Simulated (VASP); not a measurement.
## Single-point calculation of TiSe

- system: TiSe (slab, 4 atoms in the cell)
- method: Kohn-Sham DFT of a periodic cell, PBE, VASP PAW PBE potentials, recommended, no spin polarisation (VASP 6.6.1)

The structure derives from a Materials Project entry. It belongs to a series of runs on one base structure; here: grid = ENCUT=400 k=10x10x1 vacuum=12 LDIPOL=True ISMEAR=1 SIGMA=0.1 EDIFF=0.001.

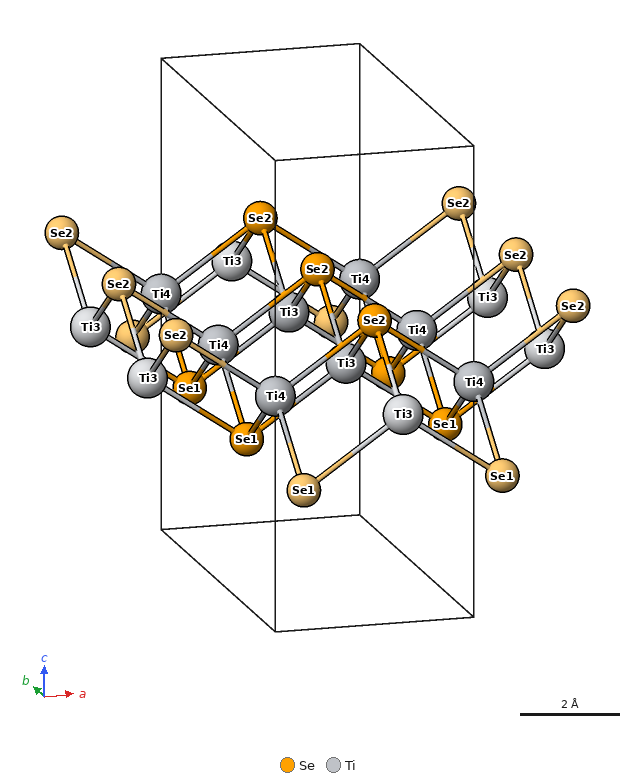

**Figure 1.** The input geometry (ball-and-stick view of the 1 × 2 repeat of the cell, with the vacuum cut short, seen slightly off an axis; neighbours outside the cell are drawn fainter; atoms are numbered from 1 in the order of the input). Near neighbours in the crystal (not all of them lie inside the picture): Se has 4 Ti at 2.53 Å; Ti has 4 Se at 2.53 Å.

## INCAR
```
SYSTEM = TiSe
  ALGO = Normal
  DIPOL = 0.5 0.5 0.500
  EDIFF = 0.001
  ENCUT = 400
  GGA = PE
  IDIPOL = 3
  ISIF = 2
  ISMEAR = 1
  LASPH = .TRUE.
  LCHARG = .FALSE.
  LDIPOL = .TRUE.
  LREAL = .FALSE.
  LVACPOTAV = .TRUE.
  LVHAR = .TRUE.
  LWAVE = .FALSE.
  NBANDS = 30
  NELM = 120
  PREC = Accurate
  SIGMA = 0.1
```

## KPOINTS
```
k-points
0
G
  10 10 1
  0 0 0
```

## POSCAR
```
TiSe
1.0
    4.1783570000      0.0000000000      0.0000000000
    0.0000000000      4.1783570000      0.0000000000
    0.0000000000      0.0000000000     14.8658683614
Se Ti
2 2
Direct
    0.0000000000      0.5000000000      0.4036091168
    0.5000000000      0.0000000000      0.5963908832
    0.5000000000      0.5000000000      0.5000000000
    0.0000000000      0.0000000000      0.5000000000
```

Hardware: 1 thread of AMD EPYC (Zen 5), 450 GiB of memory available, shared host.

Launched with:
```bash
cat potpaw_PBE.64/Se/POTCAR potpaw_PBE.64/Ti_sv/POTCAR > POTCAR
mpirun -np 1 vasp_std > vasp.out
```

## OSZICAR
```
N       E                     dE             d eps       ncg     rms          rms(c)
DAV:   1     0.296172417590E+03    0.29617E+03   -0.15502E+04  1540   0.849E+02
DAV:   2     0.127566178301E+02   -0.28342E+03   -0.27410E+03  1470   0.272E+02
DAV:   3    -0.233119968324E+02   -0.36069E+02   -0.35644E+02  1986   0.881E+01
DAV:   4    -0.282505854274E+02   -0.49386E+01   -0.48938E+01  1990   0.253E+01
DAV:   5    -0.286352464417E+02   -0.38466E+00   -0.38462E+00  1768   0.552E+00    0.135E+01
DAV:   6    -0.263317520557E+02    0.23035E+01   -0.97201E+00  1856   0.257E+01    0.458E+00
DAV:   7    -0.260687869498E+02    0.26297E+00   -0.11908E+00  1606   0.884E+00    0.312E+00
DAV:   8    -0.260013709766E+02    0.67416E-01   -0.39211E-01  1570   0.419E+00    0.634E-01
DAV:   9    -0.259968183866E+02    0.45526E-02   -0.39611E-02  1590   0.144E+00    0.437E-01
DAV:  10    -0.259941822750E+02    0.26361E-02   -0.23981E-03  1402   0.271E-01    0.182E-01
DAV:  11    -0.259918380103E+02    0.23443E-02   -0.11144E-03  1136   0.187E-01    0.713E-02
DAV:  12    -0.259905053646E+02    0.13326E-02   -0.12362E-03  1262   0.149E-01    0.844E-02
DAV:  13    -0.259908601974E+02   -0.35483E-03   -0.34767E-04   922   0.803E-02
   1 F= -.25990860E+02 E0= -.25992126E+02  d E =0.379870E-02
```

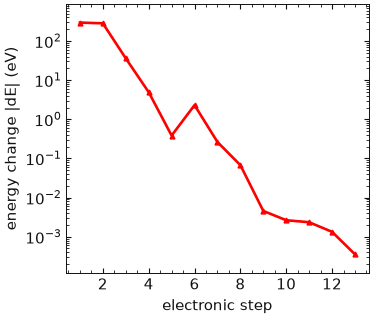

**Figure 2.** Convergence of the self-consistent field: energy change |dE| against the electronic step. It takes 13 electronic steps. The density is held fixed in the first few steps, and dE rises again when its update begins.

## Parts of OUTCAR
```
SYSTEM = TiSe
   EDIFF = 0.001
   ENCUT = 400
   GGA = PE
   ISIF = 2
   ISMEAR = 1
   LASPH = .TRUE.
   LREAL = .FALSE.
   NELM = 120
   PREC = Accurate

 Found     21 irreducible k-points:

 Following reciprocal coordinates:
            Coordinates               Weight
  0.000000  0.000000  0.000000      1.000000
  0.100000  0.000000  0.000000      4.000000
  0.200000  0.000000  0.000000      4.000000
  0.300000  0.000000  0.000000      4.000000
  0.400000  0.000000  0.000000      4.000000
  0.500000  0.000000  0.000000      2.000000
   k-points           NKPTS =     21   k-points in BZ     NKDIM =     21   number of bands    NBANDS=     30
   number of dos      NEDOS =    301   number of ions     NIONS =      4
   total plane-waves  NPLWV =  76832
   dimension x,y,z NGX =    28 NGY =   28 NGZ =   98
   dimension x,y,z NGXF=    56 NGYF=   56 NGZF=  196
   ions per type =               2   2
   NGX,Y,Z   is equivalent  to a cutoff of  11.14, 11.14, 10.96 a.u.
   NGXF,Y,Z  is equivalent  to a cutoff of  22.28, 22.28, 21.92 a.u.
 SYSTEM =  TiSe
   PREC   = accura    normal or accurate (medium, high low for compatibility)
   ISTART =      0    job   : 0-new  1-cont  2-samecut
   ICHARG =      2    charge: 1-file 2-atom 10-const
   ISPIN  =      1    spin polarized calculation?
   LNONCOLLINEAR =      F non collinear calculations
   LSORBIT =      F    spin-orbit coupling
   LASPH  =      T    aspherical Exc in radial PAW
   ENCUT  =  400.0 eV  29.40 Ry    5.42 a.u.   6.81  6.81 24.24*2*pi/ulx,y,z
   NELM   =    120;   NELMIN=  2; NELMDL= -5     # of ELM steps
   EDIFF  = 0.1E-02   stopping-criterion for ELM
   LREAL  =      F    real-space projection
   EDIFFG = 0.1E-01   stopping-criterion for IOM
   NSW    =      0    number of steps for IOM
   IBRION =     -1    ionic relax: 0-MD 1-quasi-New 2-CG
   NFREE  =      0    steps in history (QN), initial steepest desc. (CG)
   ISIF   =      2    stress and relaxation
   ISYM   =      2    0-nonsym 1-usesym 2-fastsym
   POTIM  = 0.5000    time-step for ionic-motion
   TEBEG  =    0.0;   TEEND  =   0.0 temperature during run
   PSTRESS=    0.0 pullay stress
   NELECT =      36.0000    total number of electrons
   NUPDOWN=      -1.0000    fix difference up-down
   EMIN   =  10.00;   EMAX   =-10.00  energy-range for DOS
   EFERMI =   0.00;   METHOD = LEGACY
   ISMEAR =     1;   SIGMA  =   0.10  broadening in eV -4-tet -1-fermi 0-gaus
   EFERMI_NEDOS =   21; number of points for ismear=-14 and -15
   IALGO  =     38    algorithm
   IMIX   =      4    mixing-type and parameters
     AMIX     =   0.40;   BMIX     =  1.00
     AMIX_MAG =   1.60;   BMIX_MAG =  1.00
  volume/ion in A,a.u.               =      64.88       437.86
  Fermi-wavevector in a.u.,A,eV,Ry     =   0.847439  1.601428  9.771067  0.718153
  Thomas-Fermi vector in A             =   1.962945
   LORBIT       =      0    0 simple, 1 ext, 2 COOP (PROOUT), +10 PAW based schemes
   GGA     = PE    functional components
   LHFCALC =     F    Hartree Fock is set to
   AEXX    =    0.0000 exact exchange contribution
   IVDW    =     0    specifies the selected vdW correction
   LEPSILON=     F    determine dielectric tensor
   LRPA    =     F    only Hartree local field effects (RPA)
 non-spin polarized calculation
 Methfessel and Paxton  Order N= 1 SIGMA  =   0.10
  energy-cutoff  :      400.00
  volume of cell :      259.54
 maximum number of plane-waves:      4764
 NGX is ok and might be reduce to    28
   NGX = 13   NGY = 13   NGZ = 49

 number of electron      35.9999970 magnetization

 dipolmoment           0.000000      0.000000     -0.000000 electrons x Angstroem

 Free energy of the ion-electron system (eV)
  ---------------------------------------------------
  ext. energy  EPLUGINS =         0.00000000
  ---------------------------------------------------
  free energy    TOTEN  =       -25.99086020 eV

  energy without entropy =      -25.99465890  energy(sigma->0) =      -25.99212643

 E-fermi :  -0.8693     XC(G=0):  -4.3021     alpha+bet : -3.8193

 val. band max:       -0.9499925226   @ k =   0.4000   0.3000   0.0000
 cond. band min:      -0.8469655743   @ k =   0.3000   0.1000   0.0000
 fundamental gap:      0.1030269484
 Fermi energy:        -0.8693379175

 k-point     1 :       0.0000    0.0000    0.0000
  band No.  band energies     occupation
      1     -58.0897      2.00000
      2     -58.0190      2.00000
      3     -34.5769      2.00000
      4     -34.4919      2.00000
      5     -34.4160      2.00000
      6     -34.4160      2.00000
      7     -34.1327      2.00000
      8     -34.1327      2.00000
      9     -14.8817      2.00000
     10     -14.3996      2.00000
     11      -5.6474      2.00000
     12      -5.1632      2.00000
     13      -4.7945      2.00000
     14      -4.7945      2.00000
     15      -4.1712      2.00000
     16      -4.1712      2.00000
     17      -2.2164      2.00000
     18      -0.2139     -0.00000
     19      -0.0910     -0.00000
     20       0.3284     -0.00000
     21       0.8876     -0.00000
     22       0.8876     -0.00000
     23       0.9695     -0.00000
     24       1.2772      0.00000
     25       2.0540      0.00000
     26       2.0540      0.00000
     27       2.2609      0.00000
     28       2.6341      0.00000
     29       2.8759      0.00000
     30       4.2757      0.00000

 k-point     2 :       0.1000    0.0000    0.0000
  band No.  band energies     occupation
      1     -58.0879      2.00000
      2     -58.0207      2.00000
      3     -34.5747      2.00000
      4     -34.4938      2.00000
      5     -34.4105      2.00000
      6     -34.4092      2.00000
      7     -34.1412      2.00000
      8     -34.1397      2.00000
      9     -14.8526      2.00000
     10     -14.3939      2.00000
     11      -5.6183      2.00000
     12      -5.1286      2.00000
     13      -4.8509      2.00000
     14      -4.7787      2.00000
     15      -4.2708      2.00000
     16      -4.1834      2.00000
     17      -2.1532      2.00000
     18      -0.2155     -0.00000
     19      -0.1400     -0.00000
     20       0.0947     -0.00000
     21       0.8204     -0.00000
     22       1.1041     -0.00000
     23       1.1088     -0.00000
     24       1.1354      0.00000
     25       2.0396      0.00000
     26       2.0441      0.00000
     27       2.1692      0.00000
     28       2.7695      0.00000
     29       2.9630      0.00000
     30       4.3654      0.00000

 k-point     3 :       0.2000    0.0000    0.0000
  band No.  band energies     occupation
      1     -58.0827      2.00000
      2     -58.0256      2.00000
      3     -34.5684      2.00000
      4     -34.4994      2.00000
      5     -34.3941      2.00000
      6     -34.3893      2.00000
      7     -34.1653      2.00000
      8     -34.1601      2.00000
      9     -14.7726      2.00000
     10     -14.3817      2.00000
     11      -5.5845      2.00000
     12      -5.0851      2.00000
     13      -4.9206      2.00000
     14      -4.7322      2.00000
     15      -4.4722      2.00000
     16      -4.2205      2.00000
     17      -1.9660      2.00000
     18      -0.4765     -0.00000
     19      -0.2539     -0.00000
     20       0.0516     -0.00000
     21       0.6039     -0.00000
     22       0.7238     -0.00000
     23       1.3322      0.00000
     24       1.5685      0.00000
     25       1.9742      0.00000
     26       1.9970      0.00000
     27       2.0214      0.00000
     28       2.9644      0.00000
     29       3.2227      0.00000
     30       4.5942      0.00000

 k-point     4 :       0.3000    0.0000    0.0000
  band No.  band energies     occupation
      1     -58.0748      2.00000
      2     -58.0334      2.00000
      3     -34.5585      2.00000
      4     -34.5083      2.00000
      5     -34.3675      2.00000
      6     -34.3583      2.00000
      7     -34.2015      2.00000
      8     -34.1918      2.00000
      9     -14.6614      2.00000
     10     -14.3767      2.00000
     11      -5.6402      2.00000
     12      -5.2245      2.00000
     13      -4.8301      2.00000
     14      -4.6591      2.00000
     15      -4.5179      2.00000
     16      -4.2826      2.00000
     17      -1.6631      2.00000
     18      -0.7395     -0.06940
     19      -0.3446     -0.00000
     20      -0.0075     -0.00000
     21       0.2263     -0.00000
     22       0.2701     -0.00000
     23       1.4533      0.00000
     24       1.7483      0.00000
     25       1.8174      0.00000
     26       1.9298      0.00000
     27       2.4189      0.00000
     28       3.1287      0.00000
     29       3.6424      0.00000
     30       4.8312      0.00000

 k-point     5 :       0.4000    0.0000    0.0000
  band No.  band energies     occupation
      1     -58.0649      2.00000
      2     -58.0431      2.00000
      3     -34.5462      2.00000
      4     -34.5198      2.00000
      5     -34.3320      2.00000
      6     -34.3191      2.00000
      7     -34.2448      2.00000
      8     -34.2315      2.00000
      9     -14.5460      2.00000
     10     -14.3961      2.00000
     11      -5.7042      2.00000
     12      -5.4814      2.00000
     13      -4.6287      2.00000
     14      -4.5667      2.00000
     15      -4.4474      2.00000
     16      -4.3666      2.00000
     17      -1.2591      2.00000
     18      -0.8012      0.09376
     19      -0.4574     -0.00000
     20      -0.2622     -0.00000
     21      -0.1623     -0.00000
     22      -0.1416     -0.00000
     23       1.5140      0.00000
     24       1.6617      0.00000
     25       1.7591      0.00000
     26       1.8502      0.00000
     27       3.1498      0.00000
     28       3.4084      0.00000
     29       4.1327      0.00000
     30       4.9964      0.00000

 k-point     6 :       0.5000    0.0000    0.0000
  band No.  band energies     occupation
      1     -58.0539      2.00000
      2     -58.0539      2.00000
      3     -34.5328      2.00000
      4     -34.5328      2.00000
      5     -34.2899      2.00000
      6     -34.2899      2.00000
      7     -34.2754      2.00000
      8     -34.2754      2.00000
      9     -14.4525      2.00000
     10     -14.4525      2.00000
     11      -5.6608      2.00000
     12      -5.6608      2.00000
     13      -4.4704      2.00000
     14      -4.4704      2.00000
     15      -4.4651      2.00000
     16      -4.4651      2.00000
     17      -0.7788     -0.02479
     18      -0.7788     -0.02479
     19      -0.6556     -0.01000
     20      -0.6556     -0.01000
     21      -0.2776     -0.00000
     22      -0.2776     -0.00000
     23       1.5782      0.00000
     24       1.5782      0.00000
     25       1.7821      0.00000
     26       1.7821      0.00000
     27       3.6012      0.00000
     28       3.6012      0.00000
     29       4.5483      0.00000
     30       4.5483      0.00000

 [... further k-points ...]

------------------------ aborting loop because EDIFF is reached ----------------------------------------

  FORCE on cell =-STRESS in cart. coord.  units (eV):
  Direction    XX          YY          ZZ          XY          YZ          ZX
  --------------------------------------------------------------------------------------
  -------------------------------------------------------------------------------------
  Total       -0.3553639     -0.3553639     -0.0977766      0.0000000      0.0000000      0.0000000
  in kB       -2.1937264     -2.1937264     -0.6035926      0.0000000      0.0000000      0.0000000
  external PRESSURE =      -1.6636818 kB  Pullay stress =       0.0000000 kB

 VOLUME and BASIS-vectors are now :
 -----------------------------------------------------------------------------
  energy-cutoff  :      400.00
  volume of cell :      259.54
      direct lattice vectors                 reciprocal lattice vectors
     4.178357000  0.000000000  0.000000000     0.239328521  0.000000000  0.000000000
     0.000000000  4.178357000  0.000000000     0.000000000  0.239328521  0.000000000
     0.000000000  0.000000000 14.865868361     0.000000000  0.000000000  0.067268186

 POSITION                                       TOTAL-FORCE (eV/Angst)
 -----------------------------------------------------------------------------------
      0.00000      2.08918      6.00000         0.000000     -0.000000     -0.018707
      2.08918      0.00000      8.86587        -0.000000     -0.000000      0.018707
      2.08918      2.08918      7.43293         0.000000      0.000000     -0.000000
      0.00000      0.00000      7.43293         0.000000     -0.000000     -0.000000
 -----------------------------------------------------------------------------------
    total drift:                                0.000000     -0.000000      0.000000

  FREE ENERGIE OF THE ION-ELECTRON SYSTEM (eV)
  ---------------------------------------------------
  free  energy   TOTEN  =       -25.9908601974 eV

  energy  without entropy=      -25.9946589009  energy(sigma->0) =      -25.99212643
```

## CONTCAR
```
TiSe
   1.00000000000000
     4.1783570000000001    0.0000000000000000    0.0000000000000000
     0.0000000000000000    4.1783570000000001    0.0000000000000000
     0.0000000000000000    0.0000000000000000   14.8658683614000005
  Se              Ti
     2     2
Direct
     0.0000000000000000    0.5000000000000000    0.4036091167999984
     0.5000000000000000    0.0000000000000000    0.5963908832000016
     0.5000000000000000    0.5000000000000000    0.5000000000000000
     0.0000000000000000    0.0000000000000000    0.5000000000000000

  0.00000000E+00  0.00000000E+00  0.00000000E+00
  0.00000000E+00  0.00000000E+00  0.00000000E+00
  0.00000000E+00  0.00000000E+00  0.00000000E+00
  0.00000000E+00  0.00000000E+00  0.00000000E+00
```

## Summary

- outcome: converged
- electrons treated: 36
- free energy: −25.9909 eV
- Fermi energy: −0.869 eV
- gap on the k-point mesh: none (metallic)
- largest force (length of the vector): 0.019 eV/Å
- wall time: 59 s
- peak memory: 0.27 GiB

Settings chosen away from the usual ones: grid = ENCUT=400 k=10x10x1 vacuum=12 LDIPOL=True ISMEAR=1 SIGMA=0.1 EDIFF=0.001. The settings depart from the standard set-up of this series, which can bear on the numbers.
